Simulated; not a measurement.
# Run report: Bi$_{2}$Pd, single-point calculation

System: Bi$_{2}$Pd (3 atoms in the cell).
Method: DFT, PBEsol, plane waves, PAW, no spin polarisation.

The structure derives from an entry of the Crystallography Open Database. Figures and captions count atoms from 1; the log counts them from 0 in places.

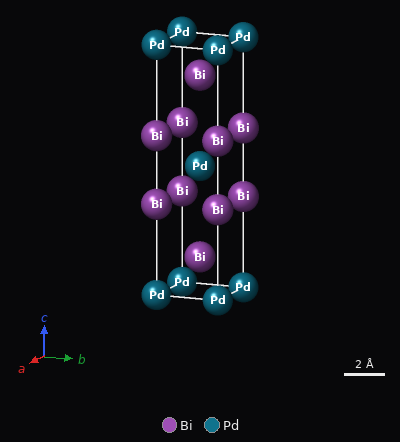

**Figure 1.** The input geometry (spheres-only view of the cell 2 times as large as that of the calculation, set on its symmetry axes, seen slightly off an axis). An atom can appear more than once, as a periodic image.

**Summary**

```tsv
quantity	value
outcome	converged
space group (tolerance 0.01 Å)	I4/mmm (139)
electrons treated	48
free energy	−31391.3552 eV
Fermi energy	14.292 eV
pressure	−1.28 GPa
largest force (length of the vector)	0.118 eV/Å
hardware	4 threads of AMD EPYC (Zen 5), 32 GiB of memory available, shared host
wall time	2.5 s (CPU time 9.1 s)
peak memory	0.72 GiB
```

**Remarks**

Settings chosen away from the usual ones: kpoints.mp_grid.shift = [0.5, 0.5, 0.5], scf.occupations.width = null, scf.occupations.method = "tetrahedron". Warnings of the run: forces and stress from tetrahedron occupations may miss the slope of the energy. Spin–orbit coupling is left out, which matters for Bi.

**Input**
```yaml
crystal:
  lattice:
    - [-1.6809999227, 1.6809999227, 6.4914997015]
    - [1.6809999227, -1.6809999227, 6.4914997015]
    - [1.6809999227, 1.6809999227, -6.4914997015]
  atoms:
    - { symbol: Bi, position: [0.363, 0.363, 0.0] }
    - { symbol: Bi, position: [0.637, 0.637, 0.0] }
    - { symbol: Pd, position: [0.0, 0.0, 0.0] }
basis:
  ecutwfc: 420
  ecutrho_ratio: 4
kpoints:
  mp_grid: { grid: [14, 14, 14], shift: [0.5, 0.5, 0.5] }
hamiltonian:
  xc: pbesol
scf:
  occupations: { method: tetrahedron }
output:
  forces: true
  stress: true
  write_density: true
  write_potential: true
  elf: true
  volumetric_format: npy
```

Launched with:
```bash
dft run input.yaml --threads 4 --pin off --max-ram 9216MiB --backend cpu --events-out ev --progress --plain --runs-dir out
```

**The program's output**
```
Warning: output.forces, output.stress, relax.cell or npt_langevin: where a Kohn–Sham band that disperses or a degenerate level is filled in part under the method tetrahedron, the forces or the stress that this run publishes need not agree with its energy (scf.occupations.method in the input reference, under Limitations); prefer a smearing scheme for the forces or the stress
basis.fft_grid_basis auto: the FFT boxes are laid along the combinations [[1, -1, 0], [0, 1, 0], [1, 0, 1]] of the cell's own vectors, 4.755, 6.913 and 3.362 Å long. The dense box has 32×48×24 points. Along the cell's own vectors, as sized, it would have 48×48×48, 3.00 times as many. Of the 16 symmetry operations that the crystal satisfies within crystal.symmetry.tolerance (time reversal apart; of a slab, those that keep its plane) the dense box along the cell's own vectors carries 16, and the one as laid loses 14 of those. basis.fft_grid_basis: typed keeps the cell's own vectors: state it where this run's energies or levels are differenced outside the engine with another run's, or held beside a run that keeps those vectors. Those combinations have planes normal to reciprocal vector 3, as the cell's own vectors have. Each planar average written beside output.write_density, output.write_potential has a row for each plane of the box: 24. The volumetric files lie along those combinations, not along the cell's own vectors: a cube or XSF file states them, and fields.json those of NumPy files.
Engine: dft, x86_64-unknown-linux-gnu
Pseudopotentials: kind: paw
Pseudopotential: Bi, paw, valence charge 15, recommended cutoff 420 eV (normal), Bi.paw
Pseudopotential: Pd, paw, valence charge 18, recommended cutoff 420 eV (normal), Pd.paw
Functional definition: PBEsol
  exchange = pbesol_x
  correlation = pbesol_c
Crystal: 3 atoms, lattice volume = 73.374 Å³
Basis set: ecut = 420 eV, 1425 PW (Γ), FFT grids on a1−a2, a2, a1+a3, exchange–correlation on 64×96×48 points (8 copies of the dense FFT grid, shifted against one another)
Bands: 29, of which v1, the nominal top of the filled ones, is band 24 counted from 1 (23 counted from 0)
Symmetry: 16 space group operations
Space group: I4/mmm (ITA 139), of the structure as read, at distance tolerance 4.2e-5 Å
k-points: 240 of 2744
Non-local potential: Bi, projectors of the file, l = 0: 2, l = 1: 2, l = 2: 2, l = 3: 2
Non-local potential: Pd, projectors of the file, l = 0: 2, l = 1: 2, l = 2: 2, l = 3: 1
PAW form: soft (Blöchl's): semilocal exchange-correlation on the pseudo side does not see the compensation charge
PAW frozen core: Bi, regenerated for the run's functional, and the local potential with it (the file was generated under x = pbe(κ = 0.804, μ = 0.2195149727645171), c = pbe(β = 0.06672455060314922))
PAW frozen core: Pd, regenerated for the run's functional, and the local potential with it (the file was generated under x = pbe(κ = 0.804, μ = 0.2195149727645171), c = pbe(β = 0.06672455060314922))
PAW one-centre angular grid: Bi, 590 points (default); XC on 64 Gauss nodes
PAW one-centre angular grid: Pd, 590 points (default); XC on 64 Gauss nodes
Initial density: superposition of atomic densities (neutral atoms: chi_scale 0, normalization atom), corrected by the library's trained network
Initial wavefunctions: pseudopotential atomic-orbital guess
Functional: x = pbesol(κ = 0.804, μ = 0.12345679012345678), c = pbesol(β = 0.046)
SCF iter   1: F=—  HF=-31391.363107 eV  |F-HF|=—  |Δ(HF+E_count)|=         —  Δρ=7.83e-3  dr2=6.78e-2  ethr=1.77e-3  ⟨swp⟩=7.2  Hψ=29595  notcnv=0
preconditioner: auto → Kerker (q_TF=auto, 2.542 Å⁻¹)  [metal: no gap  n_scr=20 (ndim 8)  ℏωp=27.4 eV  f_vac=0.000]
SCF iter   2: F=—  HF=-31391.355856 eV  |F-HF|=—  |Δ(HF+E_count)|=   7.25e-3  Δρ=2.49e-3  dr2=3.60e-3  ethr=1.41e-4  ⟨swp⟩=2.0  Hψ=11432  notcnv=0  defer=132
SCF iter   3: F=—  HF=-31391.355348 eV  |F-HF|=—  |Δ(HF+E_count)|=   5.08e-4  Δρ=1.06e-3  dr2=9.34e-4  ethr=7.51e-6  ⟨swp⟩=2.0  Hψ=9498  notcnv=0  defer=136
SCF iter   4: F=—  HF=-31391.355185 eV  |F-HF|=—  |Δ(HF+E_count)|=   1.63e-4  Δρ=2.00e-4  dr2=8.38e-5  ethr=1.95e-6  ⟨swp⟩=2.1  Hψ=10194  notcnv=0  defer=136
SCF iter   5: F=—  HF=-31391.355172 eV  |F-HF|=—  |Δ(HF+E_count)|=   1.29e-5  Δρ=4.85e-5  dr2=4.77e-6  ethr=1.75e-7  ⟨swp⟩=2.3  Hψ=10018  notcnv=0  defer=136
SCF iter   6: F=—  HF=-31391.355172 eV  |F-HF|=—  |Δ(HF+E_count)|=   8.92e-8  Δρ=1.57e-5  dr2=4.41e-7  ethr=9.93e-9  ⟨swp⟩=2.5  Hψ=10276  notcnv=0  defer=136
SCF iter   7: F=-31391.355172 eV  HF=-31391.355172 eV  |F-HF|=1.22e-8  |Δ(HF+E_count)|=   1.78e-7  Δρ=3.00e-6  dr2=1.80e-8  ethr=2.08e-10  ⟨swp⟩=10.1  Hψ=51114  notcnv=0
SCF 1 converged in 7 iterations: F = -31391.355172 eV  dr2 = 1.80e-8
  greatest PAW one-centre occupation: 0.999 electrons in one spin orbital (limit 2), on the Pd atom at site 2 (counted from 0), in its partial waves of l = 0
```

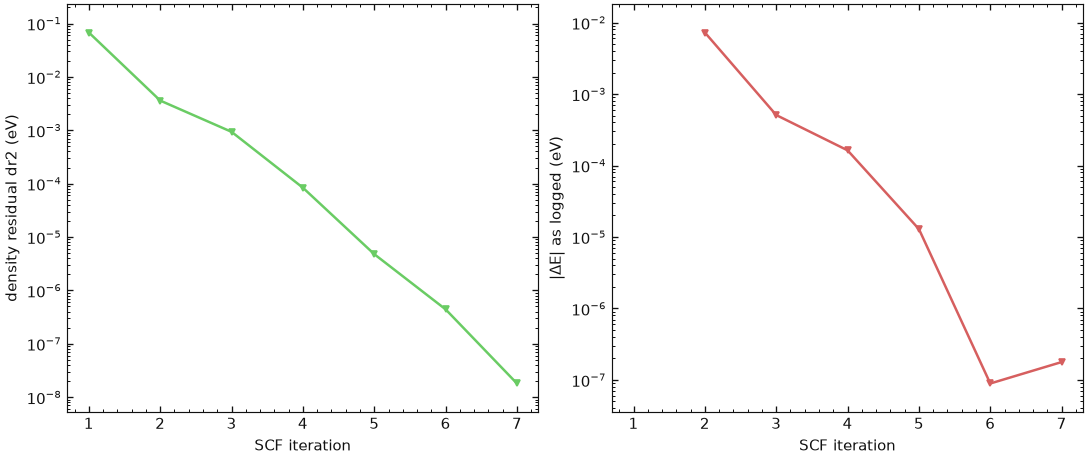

**Figure 2.** Convergence of the self-consistent field: density residual dr2 and size of the energy change against the SCF iteration. The residual falls at every step.

```
SCF converged after 7 iterations
Stability not checked: this state was not tested for a lower state beside it, because cold or Methfessel-Paxton smearing, or corrected tetrahedra, fill the levels in a way that the test cannot read (fill_not_monotonic; see scf.lower_state_search)
Free energy (F): -31391.355172 eV
Harris-Foulkes:  -31391.355172 eV  (|F-HF|=1.22e-8)
Internal energy: -31391.355173 eV  (E = F + TS)
E sigma→0 (E₀):  -31391.355172 eV
Entropy (-TS):   0.000001 eV (0.000 meV/atom)
Fermi energy:    14.291782 eV
--- Per-component energies (eV) ---
  E_band       = -343.141334
  E_kinetic    = 1120.889352
  E_local      = -5471.605002  (includes V_loc(G=0)·N_el)
  E_nonlocal   = 1344.730196
  E_hartree    = 2034.770636
  E_xc         = -469.150091
  E_vxc        = -500.654830  (∫ρ·V_xc dr)
  E_paw        = -24705.116071  (= ΣΔE_a)
  E_vpaw       = -906.044192  (= ΣTr[D̂ρ^β])
  E_aug_tail   = -0.000731  (compensation charges beyond the density's cutoff)
  E_ewald      = -5246.355490
  E_core_change = 0.482029  (= ΣΔE_core)
  E_smearing   = 0.000001  (= −TS)
  E_closure    = -0.000000  (closes the sum)
  Σ components = -31391.355172   (vs F -31391.355172, Δ=0.00e0)
--- Forces (eV/Å), atoms counted from 1 ---
  atom   1  Bi     0.00000000     0.00000000     0.11773499
  atom   2  Bi     0.00000000     0.00000000    -0.11773499
  atom   3  Pd    -0.00000000    -0.00000000     0.00000000
  max |Σ_I F_I| component: 1.39e-17 eV/Å
--- Stress (GPa, compression-positive) ---
       -1.111838       0.000000      -0.000000
        0.000000      -1.111838       0.000000
        0.000000       0.000000      -1.617603
  P = ⅓ Tr σ = -1.2804 GPa (-12.804 kbar)
--- Band table (eV; the first three rows and the last of 240) ---
  k-point 0: bands = ["-70.3376", "-36.1198", "-36.1013", "-36.1013", "-8.9454", "-8.9364", "-8.8691", "-8.8135", "-8.7668", "-8.7633", "-8.7490", "-8.7446", "-8.7278", "-8.7177", "0.7864", "2.6321", "8.1298", "10.4043", "11.0260", "11.1379", "11.4653", "11.6173", "15.2958", "15.8613", "16.2794", "16.8030", "17.2500", "19.9384", "21.2444"]
  k-point 1: bands = ["-70.3373", "-36.1193", "-36.1042", "-36.1041", "-8.9012", "-8.8935", "-8.8531", "-8.7970", "-8.7773", "-8.7691", "-8.7625", "-8.7521", "-8.7437", "-8.7360", "1.1631", "2.8908", "8.5680", "10.4995", "10.8026", "11.2534", "11.3356", "11.4768", "14.1355", "14.6750", "15.3372", "15.7154", "17.3873", "21.2120", "22.7633"]
  k-point 2: bands = ["-70.3369", "-36.1185", "-36.1083", "-36.1082", "-8.8360", "-8.8325", "-8.8308", "-8.7942", "-8.7922", "-8.7848", "-8.7673", "-8.7624", "-8.7583", "-8.7565", "1.7623", "3.3074", "9.1576", "10.4398", "10.6454", "10.9814", "11.3869", "11.4693", "13.0760", "13.9061", "14.3259", "14.7455", "17.4974", "20.9932", "21.9772"]
  k-point 239: bands = ["-70.3376", "-36.1199", "-36.1014", "-36.1002", "-8.9577", "-8.9399", "-8.8800", "-8.8074", "-8.7819", "-8.7780", "-8.7300", "-8.7285", "-8.7208", "-8.7168", "1.4160", "1.5093", "9.8510", "10.3856", "10.8894", "11.1537", "11.6630", "11.7488", "12.4834", "15.3201", "15.9039", "17.9969", "18.9614", "20.5173", "21.4480"]
```

**File v_z.tsv**
```
# z_ang	v_es[eV]	v_tot[eV]
# format = dft-planar-average/11
# xc	pbesol
# density_cutoff_ev	1680
# datasets	Bi=:simpson_from_first_knot:soft:shift=-1419528	Pd=:simpson_from_first_knot:soft:shift=-946360
# lattice	-1.680999923	1.680999923	6.491499702
# lattice	1.680999923	-1.680999923	6.491499702
# lattice	1.680999923	1.680999923	-6.491499702
# sites	3
# site	83	0.000000000	0.000000000	4.712828783
# site	83	0.000000000	0.000000000	8.270170620
# site	46	0.000000000	0.000000000	0.000000000
0.000000	-2.455571e0	-1.510530e1
0.288046	-2.147793e0	-1.474598e1
0.576092	-1.241399e0	-1.369057e1
0.864139	2.080897e-1	-1.200445e1
1.152185	2.100784e0	-9.795196e0
1.440231	4.292460e0	-7.217283e0
1.728277	6.595380e0	-4.474577e0
2.016324	8.789890e0	-1.811411e0
2.304370	1.066726e1	5.227905e-1
2.592416	1.208969e1	2.339683e0
2.880462	1.303596e1	3.580817e0
3.168509	1.356221e1	4.287312e0
3.456555	1.373030e1	4.516134e0
3.744601	1.356221e1	4.287312e0
4.032647	1.303596e1	3.580817e0
4.320694	1.208969e1	2.339683e0
4.608740	1.066726e1	5.227905e-1
4.896786	8.789890e0	-1.811411e0
5.184832	6.595380e0	-4.474577e0
5.472879	4.292460e0	-7.217283e0
5.760925	2.100784e0	-9.795196e0
6.048971	2.080897e-1	-1.200445e1
6.337017	-1.241399e0	-1.369057e1
6.625064	-2.147793e0	-1.474598e1
```

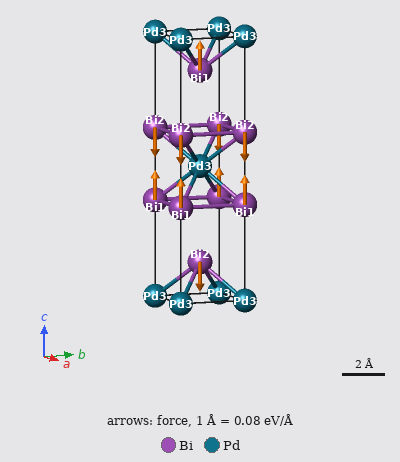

**Figure 3.** Forces on the atoms as orange arrows (ball-and-stick view of the cell 2 times as large as that of the calculation, set on its symmetry axes, seen slightly off an axis; atoms are numbered from 1 in the order of the input). The largest act on Bi1, Bi2 (0.12 eV/Å). The geometry is not a stationary point of this energy.

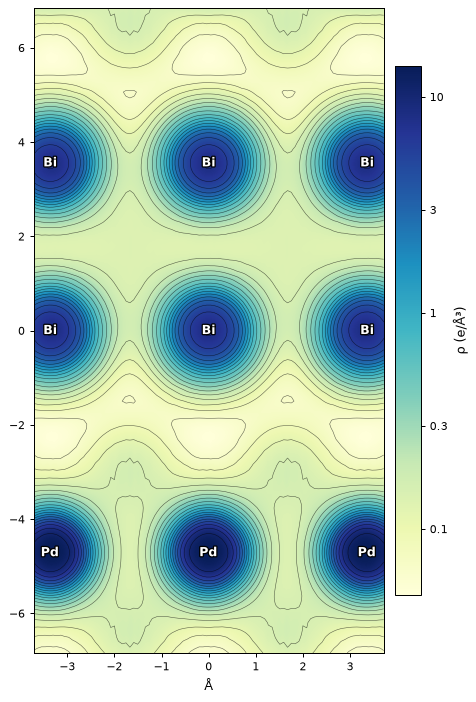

**Figure 4.** Valence pseudo-density on the (010) plane of the conventional cell. The section cuts through Bi and Pd sites. Bi–Bi (3.36 Å): the density is about 0.16 e/Å³ at the midpoint. Away from the nuclei the density in this plane falls to 0.05 e/Å³ at its lowest. The fields are those of the smooth PAW valence density.

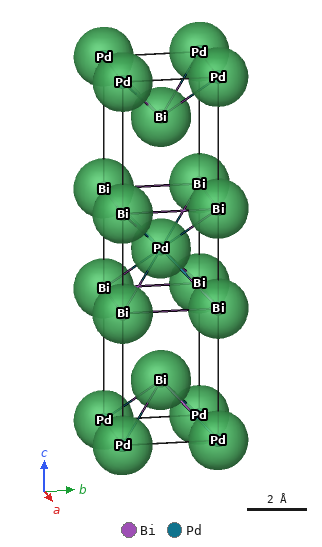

**Figure 5.** Isosurface of the valence electron density at 0.6 e/Å³ (green), seen slightly off an axis. Sticks mark near contacts. The outline is the cell set on symmetry axes. At this value the density breaks into separate islands; it holds about 75 % of the electrons treated as valence (semicore included). It is pinched off along the Bi–Pd (2.97 Å) and Bi–Bi (3.36 Å) contacts. On the grid the lowest density along these lines, outside the cores, is 0.25 e/Å³ (Bi–Pd, 2.97 Å) and 0.16 e/Å³ (Bi–Bi, 3.36 Å).
